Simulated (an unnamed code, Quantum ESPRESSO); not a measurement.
# H (I4/mmm): third-order response, part 2 of 3

Aim: Raman and infrared lines of H (I4/mmm).

Quantum ESPRESSO 8.0 development, patched; DFT LDA, scalar-relativistic, plane waves, PseudoDojo norm-conserving pseudopotentials.

So far. Step 2 (A first look): A gap of 8.3 eV opens on this mesh, so the crystal is taken as an insulator; the start stands at 0.83 GPa. Step 4 (Self-consistent run for the response): The cell stands at -0.03 GPa, close enough for phonons. The relaxed cell has a = 2.812, c = 3.857 Å (conventional setting).

## 5. Linear response at Γ

At q = 0 one unit cell holds all displacements; symmetry groups them into irreducible representations that are solved one by one. The response to a field gives ε∞ and the Born charges, which polar modes need. Third-order response adds the Raman tensors.

File ph.in:

```
phonons
&INPUTPH
  prefix = 'x'
  outdir = './tmp'
  fildyn = 'g.dyn'
  tr2_ph = 1.0d-18
  epsil  = .true.
  lraman = .true.
  elop   = .true.
/
0.000000000000 0.000000000000 0.000000000000
```

Run with:

```bash
$ OMP_NUM_THREADS=1 mpirun -n 4 ph.x -nk 4 -in ph.in > ph.out
```

Log:

```text
[banners, grids, parts of the stress and lines that vanish by symmetry left out]
[banner, memory and clock lines left out]
Program PHONON v.8.0dev

     Dynamical matrices for q-points given in input
     (   1q-points):
       N         xq(1)         xq(2)         xq(3)
       1   0.000000000   0.000000000   0.000000000

     ./tmp/x.save/

     IMPORTANT: XC functional enforced from input :
     Exchange-correlation= PW
                           (   1   4   0   0   0   0   0)
     Any further DFT definition will be discarded
     Please, verify this is what you really want

     G-vector sticks info

     Reading collected, re-writing distributed wavefunctions in ./tmp/

     Number and degeneracy of irreps per q-point
       N         xq(1)         xq(2)         xq(3)   N irreps
       1   0.000000000   0.000000000   0.000000000       4
        1   2   1   2

     Calculation of q =    0.0000000   0.0000000   0.0000000

     phonons

     bravais-lattice index     =            0
     lattice parameter (alat)  =       5.2345  a.u.
     unit-cell volume          =     102.8998 (a.u.)^3
     number of atoms/cell      =            2
     number of atomic types    =            1
     kinetic-energy cut-off    =      74.0000  Ry
     charge density cut-off    =     296.0000  Ry
     convergence threshold     =      1.0E-18
     beta                      =       0.7000
     number of iterations used =            4
     Exchange-correlation= PW
                           (   1   4   0   0   0   0   0)

     celldm(1)=    5.23451  celldm(2)=    0.00000  celldm(3)=    0.00000
     celldm(4)=    0.00000  celldm(5)=    0.00000  celldm(6)=    0.00000

     crystal axes: (cart. coord. in units of alat)
               a(1) = ( -0.5075  0.5075  0.6963 )
               a(2) = (  0.5075 -0.5075  0.6963 )
               a(3) = (  0.5075  0.5075 -0.6963 )

     reciprocal axes: (cart. coord. in units 2 pi/alat)
               b(1) = ( -0.0000  0.9851  0.7181 )
               b(2) = (  0.9851 -0.0000  0.7181 )
               b(3) = (  0.9851  0.9851  0.0000 )

     Atoms inside the unit cell:

     Cartesian axes

     site n.  atom      mass           positions (alat units)
        1  H       1.0080   tau(    1) = (    0.00000    0.00000    1.25355  )
        2  H       1.0080   tau(    2) = (   -0.00000   -0.00000    0.13900  )

     Computing dynamical matrix for
                    q = (   0.0000000   0.0000000   0.0000000 )

     17 Sym.Ops. (with q -> -q+G )

     G cutoff =  205.4392  (   8871 G-vectors)     FFT grid: ( 30, 30, 30)
     number of k points=   163

     PseudoPot. # 1 for H  read from file:
     ./pseudo/H.upf
     Pseudo is Norm-conserving, Zval =  1.0

     Mode symmetry, D_4h(4/mmm) point group:

     Electric field:
     Dielectric constant
     Born effective charges as d Force / d E
     Raman tensor
     Electro-optic tensor

     Atomic displacements:
     There are    4 irreducible representations

     Representation     1      1 modes -  To be done

     Representation     2      2 modes -  To be done

     Representation     3      1 modes -  To be done

     Representation     4      2 modes -  To be done

     Alpha used in Ewald sum =   2.8000

     Electric Fields Calculation

     The passes end when |ddv_scf|^2 is under  2.1E-19 (on this mesh; tr2_ph alone asks  1.0E-18)

      iter #   1   av.it.:   4.9
      thresh= 1.000E-02 alpha_mix =  0.700 |ddv_scf|^2 =  3.296E-08

      [... iterations left out ...]
      iter #   7   av.it.:   7.1
      thresh= 9.390E-11 alpha_mix =  0.700 |ddv_scf|^2 =  1.185E-22

     End of electric fields calculation

          Dielectric constant in cartesian axis

          (       1.877750884      -0.000000000      -0.000000000 )
          (      -0.000000000       1.877750884      -0.000000000 )
          (       0.000000000       0.000000000       2.288678026 )

          Effective charges (d Force / dE) in cartesian axis without acoustic sum rule applied (asr)

           atom    1  H     Mean Z*:        0.00002
      Ex  (        0.00002       -0.00000       -0.00000 )
      Ey  (       -0.00000        0.00002       -0.00000 )
      Ez  (       -0.00000       -0.00000        0.00001 )
           atom    2  H     Mean Z*:        0.00002
      Ex  (        0.00002       -0.00000       -0.00000 )
      Ey  (       -0.00000        0.00002       -0.00000 )
      Ez  (       -0.00000       -0.00000        0.00001 )

          Effective charges Sum: Mean:        0.00003
              0.00003       -0.00000       -0.00000
             -0.00000        0.00003       -0.00000
             -0.00000       -0.00000        0.00003

          Effective charges (d Force / dE) in cartesian axis with asr applied:
           atom    1  H     Mean Z*:       -0.00000
      E*x (        0.00000        0.00000        0.00000 )
      E*y (       -0.00000       -0.00000       -0.00000 )
      E*z (        0.00000        0.00000        0.00000 )
           atom    2  H     Mean Z*:        0.00000
      E*x (        0.00000       -0.00000       -0.00000 )
      E*y (        0.00000        0.00000        0.00000 )
      E*z (       -0.00000       -0.00000        0.00000 )

     Calling punch_plot_e
     Writing on file  drho

     Computing Pc [DH,Drho] |psi>

     Derivative coefficient:  0.001000    Threshold: 1.00E-12
     Message from routine dhdrhopsi:
     some bands at k + dk did not converge to eth_ns: the Raman tensors may be inaccurate, compare with a run at another eth_ns or dek
     Non-scf  u_k: avg # of iterations =  8.8
     Non-scf Du_k: avg # of iterations = 13.8

          Dielectric constant from finite-differences

          (       1.877734629      -0.000000000       0.000000000 )
          (      -0.000000000       1.877734629       0.000000000 )
          (      -0.000000000      -0.000000000       2.288686032 )

              Electro-optic tensor is defined as
            the derivative of the dielectric tensor
              with respect to one electric field
                 units are Rydberg a.u.

            to obtain the static chi^2 multiply by 1/2

            to convert to pm/Volt multiply per 2.7502

          Electro-optic tensor in cartesian axis:

          (      -0.000000000      -0.000000000      -0.000000000 )
          (      -0.000000000      -0.000000000      -0.000000000 )
          (       0.000000000       0.000000000      -0.000000000 )

          (      -0.000000000      -0.000000000      -0.000000000 )
          (       0.000000000      -0.000000000       0.000000000 )
          (       0.000000000       0.000000000      -0.000000000 )

          (      -0.000000000      -0.000000000      -0.000000000 )
          (       0.000000000      -0.000000000       0.000000000 )
          (      -0.000000000      -0.000000000      -0.000000000 )

          Electro-optic tensor: contribution #   1

          (      -0.000000000      -0.000000000      -0.000000000 )
          (      -0.000000000      -0.000000000      -0.000000000 )
          (      -0.000000000      -0.000000000       0.000000000 )

          (      -0.000000000      -0.000000000      -0.000000000 )
          (      -0.000000000       0.000000000       0.000000000 )
          (      -0.000000000      -0.000000000       0.000000000 )

          (       0.000000000      -0.000000000       0.000000000 )
          (      -0.000000000      -0.000000000      -0.000000000 )
          (       0.000000000      -0.000000000       0.000000000 )

          Electro-optic tensor: contribution #   2

          (      -0.000000000      -0.000000000      -0.000000000 )
          (      -0.000000000      -0.000000000      -0.000000000 )
          (       0.000000000      -0.000000000      -0.000000000 )

          (      -0.000000000      -0.000000000       0.000000000 )
          (       0.000000000       0.000000000       0.000000000 )
          (      -0.000000000       0.000000000      -0.000000000 )

          (      -0.000000000      -0.000000000      -0.000000000 )
          (      -0.000000000      -0.000000000      -0.000000000 )
          (      -0.000000000      -0.000000000       0.000000000 )

     Computing Second order response

      iter #   1   av.it.:   5.4
      thresh= 1.000E-02 alpha_mix =  0.700 |ddv_scf|^2 =  1.650E-07

      [... iterations left out ...]
      iter #   7   av.it.:   7.6
      thresh= 2.759E-11 alpha_mix =  0.700 |ddv_scf|^2 =  2.573E-22

          Raman tensor (au^-1) in cartesian axis

           atom      1
          (      -0.000000000       0.000000000      -0.413669196 )
          (       0.000000000       0.000000000      -0.000000000 )
          (      -0.413669196       0.000000000      -0.000000000 )

          (       0.000000000       0.000000000       0.000000000 )
          (      -0.000000000      -0.000000000      -0.413669196 )
          (       0.000000000      -0.413669196      -0.000000000 )

          (      -0.881447735      -0.000000000      -0.000000000 )
          (      -0.000000000      -0.881447735      -0.000000000 )
          (      -0.000000000      -0.000000000      -1.857873503 )

           atom      2
          (       0.000000000      -0.000000000       0.413669196 )
          (      -0.000000000      -0.000000000      -0.000000000 )
          (       0.413669196      -0.000000000       0.000000000 )

          (      -0.000000000      -0.000000000       0.000000000 )
          (      -0.000000000       0.000000000       0.413669196 )
          (       0.000000000       0.413669196       0.000000000 )

          (       0.881447735       0.000000000       0.000000000 )
          (       0.000000000       0.881447735       0.000000000 )
          (       0.000000000       0.000000000       1.857873503 )

     Raman tensor (A^2)

     atom #    1    pol.  1
     -0.173637795270E-15      0.844665957433E-15     -0.948550167389E+00
      0.135381783378E-14      0.186296971014E-14     -0.176750579645E-15
     -0.948550167389E+00      0.332401296706E-15     -0.528255798075E-15
     atom #    1    pol.  2
      0.135381783378E-14      0.335514081082E-15      0.586977234882E-15
     -0.173637795270E-15     -0.170109342432E-14     -0.948550167389E+00
[...]
atom #    1    pol.  3
[...]
atom #    2    pol.  1
[...]
atom #    2    pol.  2
[...]
atom #    2    pol.  3
[...]
0.565264753042E-15      0.565264753042E-15      0.426013404039E+01

     Representation #   1 mode #   1

     Self-consistent Calculation

      iter #   1   av.it.:   4.9
      thresh= 1.000E-02 alpha_mix =  0.700 |ddv_scf|^2 =  3.441E-07

      [... iterations left out ...]
      iter #   6   av.it.:   7.0
      thresh= 2.314E-09 alpha_mix =  0.700 |ddv_scf|^2 =  1.196E-19

     End of self-consistent calculation

     Convergence has been achieved

     Representation #   2 modes #   2   3

     Self-consistent Calculation

     The passes end when |ddv_scf|^2 is under  4.6E-19 (on this mesh; tr2_ph alone asks  1.0E-18)

      iter #   1   av.it.:   3.3
      thresh= 1.000E-02 alpha_mix =  0.700 |ddv_scf|^2 =  5.566E-10

      [... iterations left out ...]
      iter #   6   av.it.:   6.4
      thresh= 8.833E-11 alpha_mix =  0.700 |ddv_scf|^2 =  6.727E-21

     End of self-consistent calculation

     Convergence has been achieved

     Representation #   3 mode #   4

     Self-consistent Calculation

      iter #   1   av.it.:   4.0
      thresh= 1.000E-02 alpha_mix =  0.700 |ddv_scf|^2 =  1.250E-07

      [... iterations left out ...]
      iter #   6   av.it.:   6.6
      thresh= 3.874E-10 alpha_mix =  0.700 |ddv_scf|^2 =  1.177E-20

     End of self-consistent calculation

     Convergence has been achieved

     Representation #   4 modes #   5   6

     Self-consistent Calculation

     The passes end when |ddv_scf|^2 is under  4.6E-19 (on this mesh; tr2_ph alone asks  1.0E-18)

      iter #   1   av.it.:   4.0
      thresh= 1.000E-02 alpha_mix =  0.700 |ddv_scf|^2 =  1.979E-08

      [... iterations left out ...]
      iter #   6   av.it.:   6.6
      thresh= 5.255E-10 alpha_mix =  0.700 |ddv_scf|^2 =  2.193E-21

     End of self-consistent calculation

     Convergence has been achieved

     Number of q in the star =    1
     List of q in the star:
          1   0.000000000   0.000000000   0.000000000

          Dielectric constant in cartesian axis

          (       1.877750884      -0.000000000      -0.000000000 )
          (      -0.000000000       1.877750884      -0.000000000 )
          (       0.000000000       0.000000000       2.288678026 )

          Effective charges (d Force / dE) in cartesian axis without acoustic sum rule applied (asr)

           atom    1  H     Mean Z*:        0.00002
      Ex  (        0.00002       -0.00000       -0.00000 )
      Ey  (       -0.00000        0.00002       -0.00000 )
      Ez  (       -0.00000       -0.00000        0.00001 )
           atom    2  H     Mean Z*:        0.00002
      Ex  (        0.00002       -0.00000       -0.00000 )
      Ey  (       -0.00000        0.00002       -0.00000 )
      Ez  (       -0.00000       -0.00000        0.00001 )

          Effective charges Sum: Mean:        0.00003
              0.00003       -0.00000       -0.00000
             -0.00000        0.00003       -0.00000
             -0.00000       -0.00000        0.00003

          Effective charges (d Force / dE) in cartesian axis with asr applied:
           atom    1  H     Mean Z*:       -0.00000
      E*x (        0.00000        0.00000        0.00000 )
      E*y (       -0.00000       -0.00000       -0.00000 )
      E*z (        0.00000        0.00000        0.00000 )
           atom    2  H     Mean Z*:        0.00000
      E*x (        0.00000       -0.00000       -0.00000 )
      E*y (        0.00000        0.00000        0.00000 )
      E*z (       -0.00000       -0.00000        0.00000 )

     Diagonalizing the dynamical matrix

     q = (    0.000000000   0.000000000   0.000000000 )

 **************************************************************************
     freq (    1) =      -0.022700 [THz] =      -0.757201 [cm-1]
     freq (    2) =      -0.022700 [THz] =      -0.757201 [cm-1]
     freq (    3) =       0.019241 [THz] =       0.641802 [cm-1]
     freq (    4) =       6.449079 [THz] =     215.118131 [cm-1]
     freq (    5) =       6.449079 [THz] =     215.118131 [cm-1]
     freq (    6) =     122.070774 [THz] =    4071.842743 [cm-1]
 **************************************************************************

     Mode symmetry, D_4h(4/mmm) point group:

     freq (   1-   2) =         -0.8  [cm-1]   --> E_u  X_5' M_5'  I
     freq (   3-   3) =          0.6  [cm-1]   --> A_2u X_4' M_4'  I
     freq (   4-   5) =        215.1  [cm-1]   --> E_g  X_5  M_5   R
     freq (   6-   6) =       4071.8  [cm-1]   --> A_1g X_1  M_1   R
```

Read from the output:

```
miss of the charge sum rule                                       : 4.00e-5 e
largest acoustic frequency at the zone centre before the sum rule : -0.76 cm⁻¹
highest optical zone-centre mode (no LO-TO term)                  : 4072 cm⁻¹
lowest optical zone-centre mode                                   : 215.1 cm⁻¹
mean high-frequency dielectric constant                           : 2.015
```

The Born charge (rows field, columns displacement), before the sum rule vanishes on all sites.

High-frequency dielectric tensor:

```
1.88 0.00 0.00
0.00 1.88 0.00
0.00 0.00 2.29
```

The acoustic modes at Γ come out as far as 0.8 cm⁻¹ from zero, where they should vanish, a small numerical error; the Born charges miss their sum rule by 4.0e-5 e, which is good.

## 6. Zone-centre analysis

A rigid shift of the crystal must cost nothing, but grids and finite bases break this; the acoustic sum rule is imposed before the matrix is diagonalised again.

File dynmat.in:

```
&INPUT
  fildyn = 'g.dyn'
  asr    = 'crystal'
  fileig = 'dynmat.eig'
  lperm  = .true.
/
```

Run with:

```bash
$ dynmat.x -in dynmat.in > dynmat.out
```

Log:

```text
[banner, memory and clock lines left out]
Program DYNMAT v.8.0dev

     Reading Dynamical Matrix from file g.dyn
     ...Force constants read
     ...epsilon and Z* read
     ...Raman cross sections read
     Acoustic Sum Rule: || Z*(ASR) - Z*(orig)|| =    3.956170E-05
     Acoustic Sum Rule: ||dyn(ASR) - dyn(orig)||=    6.403124E-08
     A direction for q was not specified:TO-LO splitting will be absent

     Polarizability (A^3 units)
     multiply by 0.747249 for Clausius-Mossotti correction (not under assume_isolated = 'mt')
         1.065073   -0.000000    0.000000
        -0.000000    1.065073    0.000000
        -0.000000   -0.000000    1.563697

     IR activities are in (D/A)^2/amu units
     Raman activities are in A^4/amu units
     multiply Raman by 0.311789 for Clausius-Mossotti correction (not under assume_isolated = 'mt')

# mode   [cm-1]    [THz]      IR          Raman   depol.fact
    1     -0.00   -0.0000    0.0000         0.0000    0.5760
    2      0.00    0.0000    0.0000         0.0000    0.3545
    3      0.00    0.0000    0.0000         0.0000    0.7500
    4    215.12    6.4491    0.0000        37.4895    0.7500
    5    215.12    6.4491    0.0000        37.4895    0.7500
    6   4071.84  122.0708    0.0000       753.4655    0.0412

Electronic dielectric permittivity tensor (relative, adimensional)
         1.877751   -0.000000    0.000000
        -0.000000    1.877751    0.000000
        -0.000000   -0.000000    2.288678

 ... with zone-center polar mode contributions
         1.877751   -0.000000    0.000000
        -0.000000    1.877751    0.000000
         0.000000    0.000000    2.288678
```

Unit eigenvectors of the mass-weighted matrix after the sum rule; no LO-TO term. Modes at Γ:

| mode | frequency (cm⁻¹) | symmetry |
| --- | --- | --- |
| 1 | 0.0 | acoustic |
| 2 | 0.0 | acoustic |
| 3 | 0.0 | acoustic |
| 4 | 215.1 | Eg |
| 5 | 215.1 | Eg |
| 6 | 4071.8 | A1g |

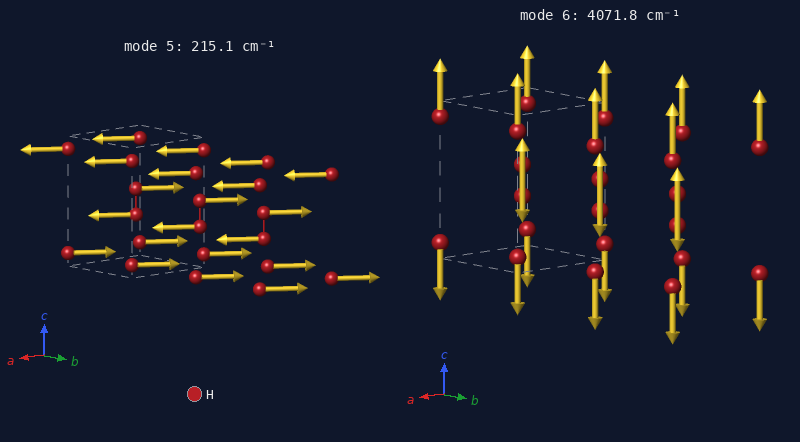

Displacement patterns of modes 5 and 6 at Γ; arrows are exaggerated. Bonds to atoms that aren't drawn are left out. 1×3×1 conventional cells are drawn. Some periodic images of atoms are drawn too.

Degenerate modes summed. Raman lines, with heights relative to the strongest:

| position (cm⁻¹) | lines merged | label | Raman activity, relative |
| --- | --- | --- | --- |
| 215 | 2 | Eg | 10 |
| 4072 | 1 | A1g | 100 |

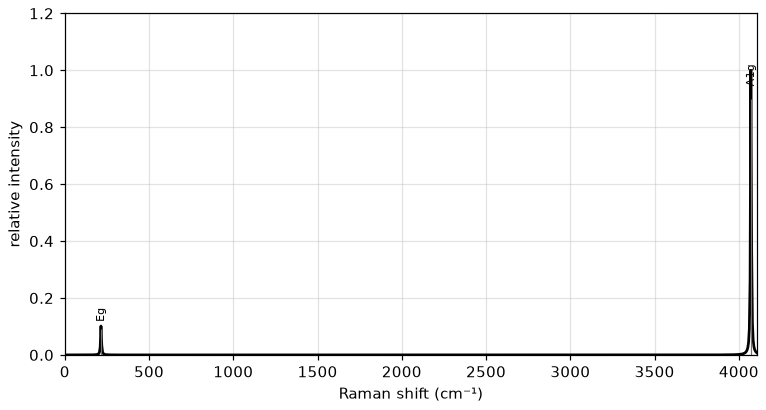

The Raman spectrum, broadened with Lorentzians of width 6 cm⁻¹; bars mark the lines.

The rule moves no optical mode by more than 0.1 cm⁻¹.

## 7. Sum rules set otherwise: a sum rule for molecules or wires on a crystal

This rule also removes rotations, which suits wires and not a crystal; it is tried to see the harm.

File dynmat.in:

```
&INPUT
  fildyn = 'g.dyn'
  asr    = 'one-dim'
  fileig = 'dynmat.eig'
  lperm  = .true.
/
```

Run with:

```bash
$ dynmat.x -in dynmat.in > dynmat.out
```

Log:

```text
[banner, memory and clock lines left out]
Program DYNMAT v.8.0dev

     Reading Dynamical Matrix from file g.dyn
     ...Force constants read
     ...epsilon and Z* read
     ...Raman cross sections read
asr rotation axis in 1D system=    3
     Acoustic Sum Rule: || Z*(ASR) - Z*(orig)|| =    3.956170E-05
     Acoustic Sum Rule: ||dyn(ASR) - dyn(orig)||=    6.403124E-08
     Message from routine dynmat:
     WARNING: the charges keep any dipole. Ignore the strengths of the modes set to zero; with q typed a rigid rotation may get a frequency
     A direction for q was not specified:TO-LO splitting will be absent

     Polarizability (A^3 units)
     multiply by 0.747249 for Clausius-Mossotti correction (not under assume_isolated = 'mt')
         1.065073   -0.000000    0.000000
        -0.000000    1.065073    0.000000
        -0.000000   -0.000000    1.563697

     IR activities are in (D/A)^2/amu units
     Raman activities are in A^4/amu units
     multiply Raman by 0.311789 for Clausius-Mossotti correction (not under assume_isolated = 'mt')

# mode   [cm-1]    [THz]      IR          Raman   depol.fact
    1     -0.00   -0.0000    0.0000         0.0000    0.5760
    2      0.00    0.0000    0.0000         0.0000    0.3545
    3      0.00    0.0000    0.0000         0.0000    0.7500
    4    215.12    6.4491    0.0000        37.4895    0.7500
    5    215.12    6.4491    0.0000        37.4895    0.7500
    6   4071.84  122.0708    0.0000       753.4655    0.0412

Electronic dielectric permittivity tensor (relative, adimensional)
         1.877751   -0.000000    0.000000
        -0.000000    1.877751    0.000000
        -0.000000   -0.000000    2.288678

 ... with zone-center polar mode contributions
         1.877751   -0.000000    0.000000
        -0.000000    1.877751    0.000000
         0.000000    0.000000    2.288678
```

The program raised no error, yet the settings are not those of a careful run.

The fault: a sum rule for molecules or wires on a crystal; here no optical mode moves by more than 0.1 cm⁻¹.

Zone-centre frequencies as printed; negative means imaginary. Modes:

| mode | frequency (cm⁻¹) |
| --- | --- |
| 1 | 0 |
| 2 | 0 |
| 3 | 0 |
| 4 | 215.1 |
| 5 | 215.1 |
| 6 | 4072 |

(Part 2 of 3 ends here.)

[Host names and launcher messages were left out of these logs when they were recorded.]

[Logs are printed without paths, hosts, clocks, repeated set-up lines and the standing remarks that a program may print on its own settings, such as how far it seeks lower states.]

[Hosts, paths, dates, database ids (printed as entryN), source tags and the programs' standing remarks are cut or masked in the printed files.]
